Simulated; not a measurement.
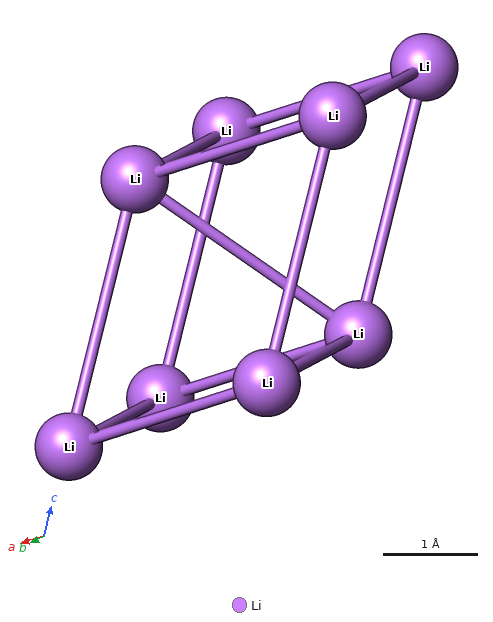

**Figure 1.** The input geometry (ball-and-stick view of the cell of the calculation, seen at an oblique angle). Near neighbours in the crystal (not all of them lie inside the picture): Li has 8 Li at 2.94 Å.

# Elastic-constant calculation of Li

The run: elastic-constant calculation of Li (Im-3m, 1 atom in the cell). Method and program: DFT, r2SCAN, PAW with the program's default frozen-core files, scalar-relativistic; elastic constants from stresses of strained cells, no spin polarisation.

The structure derives from an entry of the Crystallography Open Database. It belongs to a series of runs on one base structure; here: under 1 GPa.

**The input**
```yaml
crystal:
  lattice:
    - [-1.69802131727, 1.69802131727, 1.69802131727]
    - [1.69802131727, -1.69802131727, 1.69802131727]
    - [1.69802131727, 1.69802131727, -1.69802131727]
  atoms:
    - { symbol: Li, position: [0.0, 0.0, 0.0] }
kpoints:
  mp_grid: { grid: [22, 22, 22] }
scf:
  occupations: { method: fermi_dirac, width: 0.1 }
hamiltonian:
  xc: r2scan
  pseudopotentials: { kind: paw }
elastic:
  mode: relaxed_ion
  stencil: two_point
  amplitude: 0.005
```

Hardware: 1 thread of Arm Neoverse V2, 24 GiB of memory available, shared host.

Launched with:
```bash
dft run input.yaml --threads 1 --pin off --max-ram 3072MiB --backend cpu --events-out ev --progress --plain --runs-dir out
```

**Output**
```
Engine: dft, aarch64-unknown-linux-gnu
Pseudopotentials: kind: paw
Pseudopotential: Li, paw, valence charge 3, recommended cutoff 500 eV (meta_gga), Li.paw
Functional definition: r2SCAN
  parameter k0 = 0.174
  parameter k1 = 0.065
  parameter a1 = 4.9479
  exchange = r2scan_x(k0 = k0, k1 = k1, a1 = a1)
  correlation = r2scan_c
Crystal: 1 atoms, lattice volume = 19.583 Å³
Basis set: ecut = 500 eV, 531 PW (Γ), exchange–correlation on 96×96×96 points (64 copies of the dense FFT grid, shifted against one another)
Bands: 6, of which v1, the nominal top of the filled ones, is band 2 counted from 1 (1 counted from 0)
Symmetry: 48 space group operations
Space group: Im-3m (ITA 229), of the structure as read, at distance tolerance 2.7e-5 Å
k-points: 328 of 10648
Non-local potential: Li, projectors of the file, l = 0: 3, l = 1: 2, l = 2: 1
PAW form: soft (Blöchl's): semilocal exchange-correlation on the pseudo side does not see the compensation charge
PAW one-centre angular grid: Li, 302 points (default); XC on 327 of its mesh's 2665 points in the sphere
Initial density: superposition of atomic densities (neutral atoms: chi_scale 0, normalization atom), corrected by the library's trained network
Initial wavefunctions: pseudopotential atomic-orbital guess
Functional: x = r2scan, c = r2scan; τ floored in thin density (d = 2e-4 eV/Å³)
SCF iter   1: F=—  HF=-205.136920 eV  |F-HF|=—  |Δ(HF+E_count)|=         —  Δρ=2.32e-3  dr2=2.97e-4  dr2_τ=4.10e-4  ethr=1.77e-3  ⟨swp⟩=4.9  Hψ=16144  notcnv=0
preconditioner: auto → none  [metal: Δε(μ)=0.027 eV  Ē_g=11.791 eV  σ=0.100 eV  W_gap=0.07  n_scr=0 (ndim 8)  ℏωp=8.4 eV  f_vac=0.000  D(μ)=0.43/eV (n_scr^D=0)]
SCF iter   2: F=—  HF=-205.136561 eV  |F-HF|=—  |Δ(HF+E_count)|=   3.59e-4  Δρ=1.10e-3  dr2=7.63e-5  dr2_τ=5.64e-6  ethr=9.89e-6  ⟨swp⟩=2.0  Hψ=6539  notcnv=0  defer=21
SCF iter   3: F=—  HF=-205.136567 eV  |F-HF|=—  |Δ(HF+E_count)|=   6.17e-6  Δρ=4.13e-5  dr2=2.06e-7  dr2_τ=1.36e-7  ethr=2.54e-6  ⟨swp⟩=2.0  Hψ=2446  notcnv=0  defer=21
SCF iter   4: F=—  HF=-205.136569 eV  |F-HF|=—  |Δ(HF+E_count)|=   1.79e-6  Δρ=1.43e-5  dr2=1.01e-8  dr2_τ=1.73e-9  ethr=6.87e-9  ⟨swp⟩=2.0  Hψ=2509  notcnv=0  defer=21
SCF iter   5: F=—  HF=-205.136569 eV  |F-HF|=—  |Δ(HF+E_count)|=   7.09e-9  Δρ=1.89e-6  dr2=1.93e-10  dr2_τ=2.35e-11  ethr=3.35e-10  ⟨swp⟩=2.0  Hψ=2462  notcnv=0  defer=21
SCF iter   6: F=—  HF=-205.136569 eV  |F-HF|=—  |Δ(HF+E_count)|=   1.07e-9  Δρ=3.37e-7  dr2=6.36e-12  dr2_τ=3.43e-13  ethr=6.42e-12  ⟨swp⟩=2.0  Hψ=2509  notcnv=0  defer=21
SCF iter   7: F=—  HF=-205.136569 eV  |F-HF|=—  |Δ(HF+E_count)|=  9.15e-12  Δρ=4.26e-8  dr2=1.56e-13  dr2_τ=8.46e-15  ethr=2.12e-13 (applied; sched 1.00e-12)  ⟨swp⟩=2.1  Hψ=2445  notcnv=0  defer=21
SCF iter   8: F=-205.136569 eV  HF=-205.136569 eV  |F-HF|=0.00e0  |Δ(HF+E_count)|=  2.56e-13  Δρ=8.04e-9  dr2=6.22e-15  dr2_τ=4.52e-16  ethr=1.00e-12  ⟨swp⟩=3.5  Hψ=4322  notcnv=0
SCF 1 converged in 8 iterations: F = -205.136569 eV  dr2 = 6.22e-15
  greatest PAW one-centre occupation: 0.999 electrons in one spin orbital (limit 2), on the Li atom at site 0 (counted from 0), in its partial waves of l = 0
Initial density: handed on by an earlier stage of this run
Initial wavefunctions: those handed on with the density
iter 1 solved again at ethr=1.00e-12 eV; its pass at ethr=3.10e-3 eV (dr2=5.82e-15 eV) is discarded
SCF iter   1: F=—  HF=-205.136569 eV  |F-HF|=—  |Δ(HF+E_count)|=         —  Δρ=8.04e-9  dr2=6.23e-15  dr2_τ=4.53e-16  ethr=1.00e-12  ⟨swp⟩=1.0  Hψ=18248  notcnv=0
preconditioner: auto → none  [metal: Δε(μ)=0.027 eV  Ē_g=11.883 eV  σ=0.100 eV  W_gap=0.07  n_scr=0 (ndim 8)  ℏωp=8.4 eV  f_vac=0.000  D(μ)=0.42/eV (n_scr^D=0)]
SCF iter   2: F=-205.136569 eV  HF=-205.136569 eV  |F-HF|=0.00e0  |Δ(HF+E_count)|=  2.84e-14  Δρ=3.98e-9  dr2=1.58e-15  dr2_τ=7.87e-17  ethr=1.00e-12  ⟨swp⟩=3.0  Hψ=3980  notcnv=0
SCF 2 converged in 2 iterations: F = -205.136569 eV  dr2 = 1.58e-15
Crystal: 1 atoms, lattice volume = 19.486 Å³
Basis set: ecut = 500 eV, 523 PW (Γ), exchange–correlation on 96×96×96 points (64 copies of the dense FFT grid, shifted against one another)
Symmetry: 16 space group operations
k-points: 834 of 10648
iter 1 solved again at ethr=1.61e-8 eV; its pass at ethr=3.10e-3 eV (dr2=4.84e-7 eV) is discarded
SCF iter   1: F=—  HF=-205.135876 eV  |F-HF|=—  |Δ(HF+E_count)|=         —  Δρ=4.27e-5  dr2=4.31e-7  dr2_τ=3.42e-6  ethr=1.61e-8  ⟨swp⟩=2.0  Hψ=48656  notcnv=0  defer=29
preconditioner: auto → none  [metal: Δε(μ)=0.009 eV  Ē_g=11.916 eV  σ=0.100 eV  W_gap=0.02  n_scr=0 (ndim 8)  ℏωp=8.4 eV  f_vac=0.000  D(μ)=0.42/eV (n_scr^D=0)]
SCF iter   2: F=—  HF=-205.135903 eV  |F-HF|=—  |Δ(HF+E_count)|=   2.74e-5  Δρ=2.44e-5  dr2=1.34e-7  dr2_τ=2.78e-9  ethr=1.44e-8  ⟨swp⟩=2.0  Hψ=6404  notcnv=0  defer=29
SCF iter   3: F=—  HF=-205.135904 eV  |F-HF|=—  |Δ(HF+E_count)|=   1.04e-7  Δρ=4.15e-6  dr2=1.40e-9  dr2_τ=1.51e-9  ethr=4.45e-9  ⟨swp⟩=2.2  Hψ=6237  notcnv=0  defer=29
SCF iter   4: F=—  HF=-205.135904 eV  |F-HF|=—  |Δ(HF+E_count)|=   2.62e-8  Δρ=1.45e-6  dr2=1.89e-10  dr2_τ=8.75e-11  ethr=4.68e-11  ⟨swp⟩=2.0  Hψ=6315  notcnv=0  defer=29
SCF iter   5: F=—  HF=-205.135904 eV  |F-HF|=—  |Δ(HF+E_count)|=   2.19e-9  Δρ=1.21e-7  dr2=1.09e-12  dr2_τ=1.51e-13  ethr=6.29e-12  ⟨swp⟩=2.0  Hψ=6293  notcnv=0  defer=29
SCF iter   6: F=-205.135904 eV  HF=-205.135904 eV  |F-HF|=3.98e-13  |Δ(HF+E_count)|=  5.54e-12  Δρ=1.87e-8  dr2=2.79e-14  dr2_τ=1.54e-14  ethr=1.00e-12  ⟨swp⟩=4.0  Hψ=11481  notcnv=0
SCF 3 converged in 6 iterations: F = -205.135904 eV  dr2 = 2.79e-14
Crystal: 1 atoms, lattice volume = 19.681 Å³
iter 1 solved again at ethr=9.48e-10 eV; its pass at ethr=3.10e-3 eV (dr2=2.84e-8 eV) is discarded
SCF iter   1: F=—  HF=-205.137199 eV  |F-HF|=—  |Δ(HF+E_count)|=         —  Δρ=9.05e-5  dr2=2.84e-8  dr2_τ=5.93e-10  ethr=9.48e-10  ⟨swp⟩=2.0  Hψ=48866  notcnv=0  defer=21
preconditioner: auto → none  [metal: Δε(μ)=0.009 eV  Ē_g=11.845 eV  σ=0.100 eV  W_gap=0.02  n_scr=0 (ndim 8)  ℏωp=8.4 eV  f_vac=0.000  D(μ)=0.42/eV (n_scr^D=0)]
SCF iter   2: F=—  HF=-205.137186 eV  |F-HF|=—  |Δ(HF+E_count)|=   1.22e-5  Δρ=4.53e-5  dr2=7.15e-9  dr2_τ=2.24e-8  ethr=9.48e-10  ⟨swp⟩=2.1  Hψ=5969  notcnv=0  defer=21
SCF iter   3: F=—  HF=-205.137182 eV  |F-HF|=—  |Δ(HF+E_count)|=   4.31e-6  Δρ=6.87e-7  dr2=7.64e-12  dr2_τ=1.18e-11  ethr=2.38e-10  ⟨swp⟩=2.0  Hψ=6404  notcnv=0  defer=21
SCF iter   4: F=—  HF=-205.137182 eV  |F-HF|=—  |Δ(HF+E_count)|=  6.34e-10  Δρ=9.62e-8  dr2=4.29e-13  dr2_τ=1.84e-13  ethr=2.55e-13 (applied; sched 1.00e-12)  ⟨swp⟩=2.0  Hψ=6345  notcnv=0  defer=33
SCF iter   5: F=-205.137182 eV  HF=-205.137182 eV  |F-HF|=0.00e0  |Δ(HF+E_count)|=  1.19e-12  Δρ=5.68e-9  dr2=2.90e-15  dr2_τ=2.22e-16  ethr=1.00e-12  ⟨swp⟩=4.0  Hψ=11452  notcnv=0
SCF 4 converged in 5 iterations: F = -205.137182 eV  dr2 = 2.90e-15
Symmetry: 8 space group operations
k-points: 1530 of 10648
iter 1 solved again at ethr=1.30e-8 eV; its pass at ethr=3.10e-3 eV (dr2=3.90e-7 eV) is discarded
SCF iter   1: F=—  HF=-205.136544 eV  |F-HF|=—  |Δ(HF+E_count)|=         —  Δρ=5.42e-5  dr2=3.31e-7  dr2_τ=1.01e-6  ethr=1.30e-8  ⟨swp⟩=2.0  Hψ=89340  notcnv=0  defer=60
preconditioner: auto → none  [metal: Δε(μ)=0.007 eV  Ē_g=11.881 eV  σ=0.100 eV  W_gap=0.02  n_scr=0 (ndim 8)  ℏωp=8.4 eV  f_vac=0.000  D(μ)=0.42/eV (n_scr^D=0)]
SCF iter   2: F=—  HF=-205.136550 eV  |F-HF|=—  |Δ(HF+E_count)|=   5.99e-6  Δρ=2.99e-5  dr2=1.25e-7  dr2_τ=1.44e-8  ethr=1.10e-8  ⟨swp⟩=2.0  Hψ=11698  notcnv=0  defer=60
SCF iter   3: F=—  HF=-205.136549 eV  |F-HF|=—  |Δ(HF+E_count)|=   7.47e-7  Δρ=5.68e-6  dr2=5.23e-9  dr2_τ=1.07e-9  ethr=4.15e-9  ⟨swp⟩=2.5  Hψ=11498  notcnv=0  defer=60
SCF iter   4: F=—  HF=-205.136549 eV  |F-HF|=—  |Δ(HF+E_count)|=   8.25e-9  Δρ=1.64e-6  dr2=4.69e-10  dr2_τ=2.71e-11  ethr=1.74e-10  ⟨swp⟩=2.0  Hψ=11449  notcnv=0  defer=60
SCF iter   5: F=—  HF=-205.136549 eV  |F-HF|=—  |Δ(HF+E_count)|=  6.24e-10  Δρ=9.06e-8  dr2=5.08e-13  dr2_τ=2.96e-14  ethr=1.56e-11  ⟨swp⟩=2.0  Hψ=11443  notcnv=0  defer=60
SCF iter   6: F=-205.136549 eV  HF=-205.136549 eV  |F-HF|=3.98e-13  |Δ(HF+E_count)|=  1.99e-12  Δρ=1.81e-8  dr2=7.77e-15  dr2_τ=8.58e-15  ethr=1.00e-12  ⟨swp⟩=4.0  Hψ=21035  notcnv=0
SCF 5 converged in 6 iterations: F = -205.136549 eV  dr2 = 7.77e-15
iter 1 solved again at ethr=1.92e-10 eV; its pass at ethr=3.10e-3 eV (dr2=5.76e-9 eV) is discarded
SCF iter   1: F=—  HF=-205.136552 eV  |F-HF|=—  |Δ(HF+E_count)|=         —  Δρ=4.06e-5  dr2=5.77e-9  dr2_τ=4.54e-11  ethr=1.92e-10  ⟨swp⟩=1.7  Hψ=88611  notcnv=0  defer=11
SCF iter   2: F=—  HF=-205.136550 eV  |F-HF|=—  |Δ(HF+E_count)|=   2.31e-6  Δρ=2.03e-5  dr2=1.41e-9  dr2_τ=1.28e-8  ethr=1.92e-10  ⟨swp⟩=2.0  Hψ=11708  notcnv=0  defer=11
SCF iter   3: F=—  HF=-205.136549 eV  |F-HF|=—  |Δ(HF+E_count)|=   8.12e-7  Δρ=3.66e-7  dr2=4.24e-12  dr2_τ=4.06e-12  ethr=4.71e-11  ⟨swp⟩=2.0  Hψ=11757  notcnv=0  defer=11
SCF iter   4: F=—  HF=-205.136549 eV  |F-HF|=—  |Δ(HF+E_count)|=  8.21e-11  Δρ=5.17e-8  dr2=2.02e-13  dr2_τ=4.73e-14  ethr=1.41e-13 (applied; sched 1.00e-12)  ⟨swp⟩=2.0  Hψ=11757  notcnv=0  defer=45
SCF iter   5: F=-205.136549 eV  HF=-205.136549 eV  |F-HF|=2.84e-14  |Δ(HF+E_count)|=  5.68e-14  Δρ=2.87e-9  dr2=1.46e-15  dr2_τ=9.71e-17  ethr=1.00e-12  ⟨swp⟩=4.0  Hψ=20865  notcnv=0
SCF 6 converged in 5 iterations: F = -205.136549 eV  dr2 = 1.46e-15
SCF converged after 2 iterations
Free energy (F): -205.136569 eV
Harris-Foulkes:  -205.136569 eV  (|F-HF|=0.00e0)
Internal energy: -205.122581 eV  (E = F + TS)
E sigma→0 (E₀):  -205.129575 eV
Entropy (-TS):   -0.013988 eV (-13.988 meV/atom)
Fermi energy:    1.189328 eV
--- Per-component energies (eV) ---
  E_band       = -94.016637
  E_kinetic    = 21.371856
  E_local      = -131.202231  (includes V_loc(G=0)·N_el)
  E_nonlocal   = -33.296165
  E_hartree    = 38.963034
  E_xc         = -9.697154
  E_vxc        = -13.810992  (∫ρ·V_xc dr)
  E_paw        = -21.823193  (= ΣΔE_a)
  E_vpaw       = -15.833171  (= ΣTr[D̂ρ^β])
  E_aug_tail   = -0.000105  (compensation charges beyond the density's cutoff)
  E_vtau       = 0.828102  (kinetic-family band-sum trace: ∫τ·v_τ [+ j·A + Jᵃ·Aᵃ] dr)
  E_ewald      = -69.438622
  E_smearing   = -0.013988  (= −TS)
  E_closure    = 0.000000  (closes the sum)
  Σ components = -205.136569   (vs F -205.136569, Δ=0.00e0)
--- Forces (eV/Å), atoms counted from 1 ---
  atom   1  Li     0.00000000    -0.00000000     0.00000000
  max |Σ_I F_I| component: 1.13e-30 eV/Å
--- Stress (GPa, compression-positive) ---
        1.045829      -0.000000       0.000000
       -0.000000       1.045829       0.000000
        0.000000       0.000000       1.045829
  P = ⅓ Tr σ = 1.0458 GPa (10.458 kbar)
--- Band table (eV; the first three rows and the last of 328) ---
  k-point 0: bands = ["-46.8520", "-2.7967", "17.7754", "17.7754", "17.7754", "22.2470"]
  k-point 1: bands = ["-46.8516", "-2.7529", "17.4402", "17.5098", "17.6881", "21.5265"]
  k-point 2: bands = ["-46.8502", "-2.6216", "16.4305", "16.8934", "17.4328", "20.5482"]
  k-point 327: bands = ["-46.8130", "7.4121", "7.4121", "7.4121", "9.5520", "9.5520"]
--- Elastic constants: 2 strain directions × 2 members + reference (group order 48) ---
  dense FFT box of the reference and of every strained cell: 24×24×24
  strains applied: 11, 23; error gains: componentwise 1.00 (the most a stress slope's error grows in a printed constant), spectral 1.73 (1 for all six strains in a standard setting)
  C = ∂σ_k/∂η_j (tension-positive GPa; Voigt order 11 22 33 23 13 12):
        16.814     16.185     16.185      0.000     -0.000     -0.000
        16.185     16.814     16.185      0.000      0.000     -0.000
        16.185     16.185     16.814      0.000     -0.000      0.000
        -0.000      0.000      0.000     12.310      0.000     -0.000
        -0.000      0.000      0.000     -0.000     12.310      0.000
         0.000     -0.000      0.000     -0.000     -0.000     12.310
  reference stress σ⁰ (GPa):     -1.046     -1.046     -1.046      0.000      0.000      0.000
  C* (energy form; C + prestress term) asymmetry max|C*_kj − C*_jk| = 7.105e-15 GPa — a small one proves nothing (zero by symmetry where the batch's group is 432, −43m or m−3m); a large one is finite-difference/SCF noise where every solve meets its electron count
  moduli (Voigt/Reuss/Hill, GPa): K = 16.39/16.39/16.39   G = 7.51/0.76/4.14   E = 11.44   ν = 0.384
  mechanically stable: yes (min eigenvalue of sym C = 0.63 GPa)
  strain η (Voigt 11):  stress-route row diagonal C_11 = 16.81 GPa, energy-path curvature d²(F+E_count+ΔE)/dδ²/Ω₀ = 16.82 GPa
         δ    σ_11 (GPa)             F (eV)   n_scf  n_hpsi   n_pw
    -5.000e-3      -1.1306        -205.1359036       6   95280    523   relax 0 steps, max|allowed force component| 0.00e0 eV/Å
     5.000e-3      -0.9625        -205.1371821       5   88898    531   relax 0 steps, max|allowed force component| 0.00e0 eV/Å
  strain η (Voigt 23):  stress-route row diagonal C_44 = 12.31 GPa, energy-path curvature d²(F+E_count+ΔE)/dδ²/Ω₀ = 12.84 GPa
         δ    σ_23 (GPa)             F (eV)   n_scf  n_hpsi   n_pw
    -5.000e-3      -0.0616        -205.1365489       6  174575    531   relax 0 steps, max|allowed force component| 0.00e0 eV/Å
     5.000e-3       0.0616        -205.1365489       5  162858    531   relax 0 steps, max|allowed force component| 0.00e0 eV/Å
```

**File elastic.tsv**
```
# convention: tension-positive GPa; Voigt order 11 22 33 23 13 12; engineering shear strains; stresses and constants hold the Pulay correction, whose part of sigma0, of c and of each member's stress the lines and columns named pulay_correction_..._gpa give (of
# sigma0_gpa = -1.0458292671e0 -1.0458292671e0 -1.0458292671e0 4.7480279253e-16 1.7370833873e-16 2.7793334197e-16
# pulay_correction_sigma0_gpa = -5.0794844428e-3 -5.0794844428e-3 -5.0794844428e-3 -2.4738736391e-21 -3.7549867737e-22 2.2088157492e-22
# c_energy_asymmetry_gpa = 7.1054273576e-15
# group_order = 48
# error_gain_componentwise = 1.0000000000e0	error_gain_spectral = 1.7320508076e0
# k_voigt_gpa = 1.6394659093e1	k_reuss_gpa = 1.6394659093e1	k_hill_gpa = 1.6394659093e1
# g_voigt_gpa = 7.5121458741e0	g_reuss_gpa = 7.5789875703e-1	g_hill_gpa = 4.1350223155e0
# youngs_gpa = 1.1443022853e1	poisson = 3.8367123313e-1
# min_eigenvalue_gpa = 6.2957518792e-1	stable = true
# k	c_k1_gpa	c_k2_gpa	c_k3_gpa	c_k4_gpa	c_k5_gpa	c_k6_gpa	c_energy_k1_gpa	c_energy_k2_gpa	c_energy_k3_gpa	c_energy_k4_gpa	c_energy_k5_gpa	c_energy_k6_gpa	pulay_correction_c_k1_gpa	pulay_correction_c_k2_gpa	pulay_correction_c_k3_gpa	pulay_correction_c_k4_gpa	pu
```

**Summary**

```csv
quantity,value
outcome,converged
space group (tolerance 0.01 Å),Im-3m (229)
electrons treated,3
free energy,−205.1366 eV
Fermi energy,1.189 eV
pressure,1.05 GPa
largest force (length of the vector),under 0.001 eV/Å
wall time,68 s
peak memory,0.57 GiB
```
